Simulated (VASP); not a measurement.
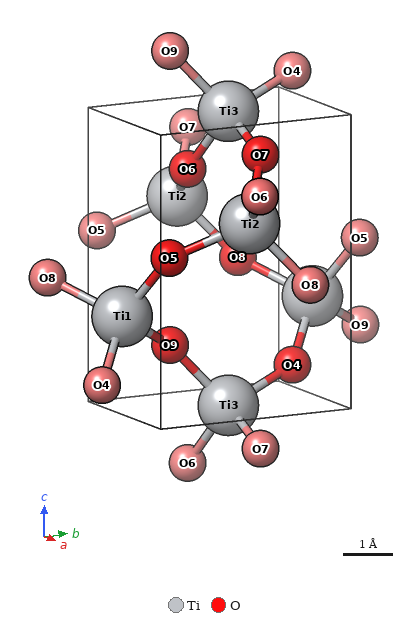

Fig. 1: The structure as given in the input (ball-and-stick view of the cell of the calculation, seen slightly off an axis; neighbours outside the cell are drawn fainter; atoms are numbered from 1 in the order of the input). An atom can appear more than once, as a periodic image. Near neighbours in the periodic cell (some may lie outside the picture): Ti has 4 O at 1.81 to 1.82 Å; O has 2 Ti at 1.81 to 1.82 Å.

# Dielectric calculation of TiO2 (part 1 of 2)

- system: TiO2 (9 atoms in the cell)
- method: Kohn-Sham DFT of a periodic cell, LDA, VASP PAW LDA potentials, recommended, no spin polarisation (VASP 6.6.1)

The structure derives from a Materials Project entry. It belongs to a series of runs on one base structure; here: grid = ENCUT=300 k=2x2x2 EDIFF=1e-08 PREC=Accurate LREAL=False SIGMA=0.01.

## OSZICAR
```
N       E                     dE             d eps       ncg     rms          rms(c)
DAV:   1     0.798187708830E+03    0.79819E+03   -0.28775E+04   376   0.124E+03
DAV:   2    -0.144802351164E+01   -0.79964E+03   -0.77958E+03   465   0.440E+02
DAV:   3    -0.984450200270E+02   -0.96997E+02   -0.96776E+02   423   0.166E+02
DAV:   4    -0.107860459428E+03   -0.94154E+01   -0.94068E+01   576   0.449E+01
DAV:   5    -0.108258192992E+03   -0.39773E+00   -0.39768E+00   504   0.743E+00    0.405E+01
DAV:   6    -0.879998960330E+02    0.20258E+02   -0.16808E+02   514   0.949E+01    0.169E+01
DAV:   7    -0.873262875366E+02    0.67361E+00   -0.30944E+01   504   0.323E+01    0.107E+01
DAV:   8    -0.871762703990E+02    0.15002E+00   -0.44904E+00   485   0.155E+01    0.347E+00
DAV:   9    -0.870396189863E+02    0.13665E+00   -0.12901E+00   485   0.850E+00    0.107E+00
DAV:  10    -0.870438598454E+02   -0.42409E-02   -0.73121E-02   440   0.170E+00    0.189E-01
[... 211 further cycles ...]
RMM:  21    -0.139331269175E+01    0.10679E-05   -0.14012E-04   839   0.407E-03    0.208E-05
RMM:  22    -0.139331163802E+01    0.10537E-05   -0.21259E-04   827   0.406E-03    0.175E-05
RMM:  23    -0.139330359825E+01    0.80398E-05   -0.48283E-05   822   0.406E-03    0.238E-05
RMM:  24    -0.139330371479E+01   -0.11655E-06   -0.13044E-04   822   0.405E-03    0.178E-05
RMM:  25    -0.139330366572E+01    0.49075E-07   -0.54123E-05   816   0.405E-03    0.236E-05
RMM:  26    -0.139330350732E+01    0.15840E-06   -0.12114E-04   820   0.405E-03    0.192E-05
RMM:  27    -0.139330367251E+01   -0.16519E-06   -0.60979E-05   818   0.405E-03    0.243E-05
RMM:  28    -0.139330346218E+01    0.21034E-06   -0.12238E-04   820   0.405E-03    0.203E-05
RMM:  29    -0.139330221719E+01    0.12450E-05   -0.49143E-05   823   0.405E-03    0.248E-05
RMM:  30    -0.139330286544E+01   -0.64825E-06   -0.11666E-04   830   0.405E-03    0.207E-05
```

## Parts of OUTCAR
```
EDIFF = 1E-8
   ENCUT = 300
   ISIF = 2
   ISMEAR = 0
   LASPH = True
   LEPSILON = True
   LREAL = False
   NELM = 100
   PREC = Accurate

 Found      4 irreducible k-points:

 Following reciprocal coordinates:
            Coordinates               Weight
  0.000000  0.000000  0.000000      1.000000
  0.500000  0.000000  0.000000      3.000000
  0.000000  0.000000  0.500000      1.000000
  0.500000  0.000000  0.500000      3.000000
   k-points           NKPTS =      4   k-points in BZ     NKDIM =      4   number of bands    NBANDS=     43
   number of dos      NEDOS =    301   number of ions     NIONS =      9
   total plane-waves  NPLWV =  36864
   dimension x,y,z NGX =    32 NGY =   32 NGZ =   36
   dimension x,y,z NGXF=    64 NGYF=   64 NGZF=   72
   ions per type =               3   6
   NGX,Y,Z   is equivalent  to a cutoff of   9.53,  9.53,  9.84 a.u.
   NGXF,Y,Z  is equivalent  to a cutoff of  19.06, 19.06, 19.68 a.u.
 SYSTEM =  unknown system
   PREC   = accura    normal or accurate (medium, high low for compatibility)
   ISTART =      0    job   : 0-new  1-cont  2-samecut
   ICHARG =      2    charge: 1-file 2-atom 10-const
   ISPIN  =      1    spin polarized calculation?
   LNONCOLLINEAR =      F non collinear calculations
   LSORBIT =      F    spin-orbit coupling
   LASPH  =      T    aspherical Exc in radial PAW
   ENCUT  =  300.0 eV  22.05 Ry    4.70 a.u.   7.88  7.88  8.59*2*pi/ulx,y,z
   NELM   =    100;   NELMIN=  2; NELMDL= -5     # of ELM steps
   EDIFF  = 0.1E-07   stopping-criterion for ELM
   LREAL  =      F    real-space projection
   EDIFFG = 0.1E-06   stopping-criterion for IOM
   NSW    =      0    number of steps for IOM
   IBRION =     -1    ionic relax: 0-MD 1-quasi-New 2-CG
   NFREE  =      0    steps in history (QN), initial steepest desc. (CG)
   ISIF   =      2    stress and relaxation
   ISYM   =      2    0-nonsym 1-usesym 2-fastsym
   POTIM  = 0.5000    time-step for ionic-motion
   TEBEG  =    0.0;   TEEND  =   0.0 temperature during run
   PSTRESS=    0.0 pullay stress
   NELECT =      72.0000    total number of electrons
   NUPDOWN=      -1.0000    fix difference up-down
   EMIN   =  10.00;   EMAX   =-10.00  energy-range for DOS
   EFERMI =   0.00;   METHOD = LEGACY
   ISMEAR =     0;   SIGMA  =   0.01  broadening in eV -4-tet -1-fermi 0-gaus
   EFERMI_NEDOS =   21; number of points for ismear=-14 and -15
   IALGO  =     38    algorithm
   IMIX   =      4    mixing-type and parameters
     AMIX     =   0.40;   BMIX     =  1.00
     AMIX_MAG =   1.60;   BMIX_MAG =  1.00
  volume/ion in A,a.u.               =      18.24       123.08
  Fermi-wavevector in a.u.,A,eV,Ry     =   1.243877  2.350587 21.051339  1.547230
  Thomas-Fermi vector in A             =   2.378168
   LORBIT       =      0    0 simple, 1 ext, 2 COOP (PROOUT), +10 PAW based schemes
   GGA     = CA    functional components
   LHFCALC =     F    Hartree Fock is set to
   AEXX    =    0.0000 exact exchange contribution
   IVDW    =     0    specifies the selected vdW correction
   LEPSILON=     T    determine dielectric tensor
   LRPA    =     F    only Hartree local field effects (RPA)
 non-spin polarized calculation
 Gauss-broadening in eV      SIGMA  =   0.01
  energy-cutoff  :      300.00
  volume of cell :      164.14
 maximum number of plane-waves:      1944
 NGX is ok and might be reduce to    32
   NGX = 15   NGY = 15   NGZ = 17

--------------------------------------- Ionic step        1  -------------------------------------------

 number of electron      71.9999999 magnetization

 E-fermi :  -1.3059     XC(G=0):  -8.6329     alpha+bet : -7.8062

 val. band max:       -1.3618298822   @ k =   0.0000   0.0000   0.5000
 cond. band min:       2.1022076136   @ k =   0.0000   0.0000   0.5000
 fundamental gap:      3.4640374958
 Fermi energy:        -1.3059367160

 k-point     1 :       0.0000    0.0000    0.0000
  band No.  band energies     occupation
      1     -55.9326      2.00000
      2     -55.9196      2.00000
      3     -55.9196      2.00000
      4     -32.8114      2.00000
      5     -32.7798      2.00000
      6     -32.7798      2.00000
      7     -32.7565      2.00000
      8     -32.7565      2.00000
      9     -32.6521      2.00000
     10     -32.6470      2.00000
     11     -32.6367      2.00000
     12     -32.6367      2.00000
     13     -17.2024      2.00000
     14     -16.6658      2.00000
     15     -16.6658      2.00000
     16     -16.5371      2.00000
     17     -16.5371      2.00000
     18     -16.5020      2.00000
     19      -4.2649      2.00000
     20      -4.2649      2.00000
     21      -4.1926      2.00000
     22      -4.0927      2.00000
     23      -4.0927      2.00000
     24      -3.9145      2.00000
     25      -3.8566      2.00000
     26      -3.7187      2.00000
     27      -3.7187      2.00000
     28      -2.6824      2.00000
     29      -2.6824      2.00000
     30      -2.5191      2.00000
     31      -2.2974      2.00000
     32      -2.2350      2.00000
     33      -2.2350      2.00000
     34      -1.7003      2.00000
     35      -1.6797      2.00000
     36      -1.6797      2.00000
     37       2.1554      0.00000
     38       2.7385      0.00000
     39       2.7385      0.00000
     40       3.1602      0.00000
     41       3.1602      0.00000
     42       3.3307      0.00000
     43       3.9971      0.00000

 k-point     2 :       0.5000    0.0000    0.0000
  band No.  band energies     occupation
      1     -55.9284      2.00000
      2     -55.9241      2.00000
      3     -55.9198      2.00000
      4     -32.8058      2.00000
      5     -32.7966      2.00000
      6     -32.7913      2.00000
      7     -32.7498      2.00000
      8     -32.7203      2.00000
      9     -32.6714      2.00000
     10     -32.6503      2.00000
     11     -32.6479      2.00000
     12     -32.6256      2.00000
     13     -17.0062      2.00000
     14     -16.8544      2.00000
     15     -16.6844      2.00000
     16     -16.5342      2.00000
     17     -16.5297      2.00000
     18     -16.5147      2.00000
     19      -4.2883      2.00000
     20      -4.2137      2.00000
     21      -4.1926      2.00000
     22      -4.1889      2.00000
     23      -4.0836      2.00000
     24      -4.0012      2.00000
     25      -3.6064      2.00000
     26      -3.4910      2.00000
     27      -3.4395      2.00000
     28      -3.3101      2.00000
     29      -2.9321      2.00000
     30      -2.7507      2.00000
     31      -2.4303      2.00000
     32      -2.2388      2.00000
     33      -2.2247      2.00000
     34      -2.2030      2.00000
     35      -1.5728      2.00000
     36      -1.4124      2.00000
     37       2.3862      0.00000
     38       2.3903      0.00000
     39       2.7051      0.00000
     40       3.3431      0.00000
     41       3.8260      0.00000
     42       3.9684      0.00000
     43       4.1246      0.00000

 k-point     3 :       0.0000    0.0000    0.5000
  band No.  band energies     occupation
      1     -55.9283      2.00000
      2     -55.9283      2.00000
      3     -55.9153      2.00000
      4     -32.7949      2.00000
      5     -32.7949      2.00000
      6     -32.7949      2.00000
      7     -32.7757      2.00000
      8     -32.6856      2.00000
      9     -32.6856      2.00000
     10     -32.6515      2.00000
     11     -32.6515      2.00000
     12     -32.6211      2.00000
     13     -17.0093      2.00000
     14     -17.0093      2.00000
     15     -16.5362      2.00000
     16     -16.5143      2.00000
     17     -16.5143      2.00000
     18     -16.5125      2.00000
     19      -4.2536      2.00000
     20      -4.2536      2.00000
     21      -4.2480      2.00000
     22      -4.0906      2.00000
     23      -4.0906      2.00000
     24      -3.9745      2.00000
     25      -3.8100      2.00000
     26      -3.4370      2.00000
     27      -3.4370      2.00000
     28      -3.0063      2.00000
     29      -3.0063      2.00000
     30      -2.8486      2.00000
     31      -2.4304      2.00000
     32      -2.4304      2.00000
     33      -1.9805      2.00000
     34      -1.3998      2.00000
     35      -1.3998      2.00000
     36      -1.3618      2.00000
     37       2.1022      0.00000
     38       2.5169      0.00000
     39       2.5169      0.00000
     40       2.9228      0.00000
     41       2.9982      0.00000
     42       2.9982      0.00000
     43       4.1738      0.00000
```

Run time: the VASP run behind this (9 atoms in its input) needed 5.1 min on one MPI rank of Intel Xeon Platinum 8259CL (Skylake/Cascade Lake). The command was `mpirun -np 1 vasp_std > vasp.out`. The host was shared with other jobs, which can slow a run.
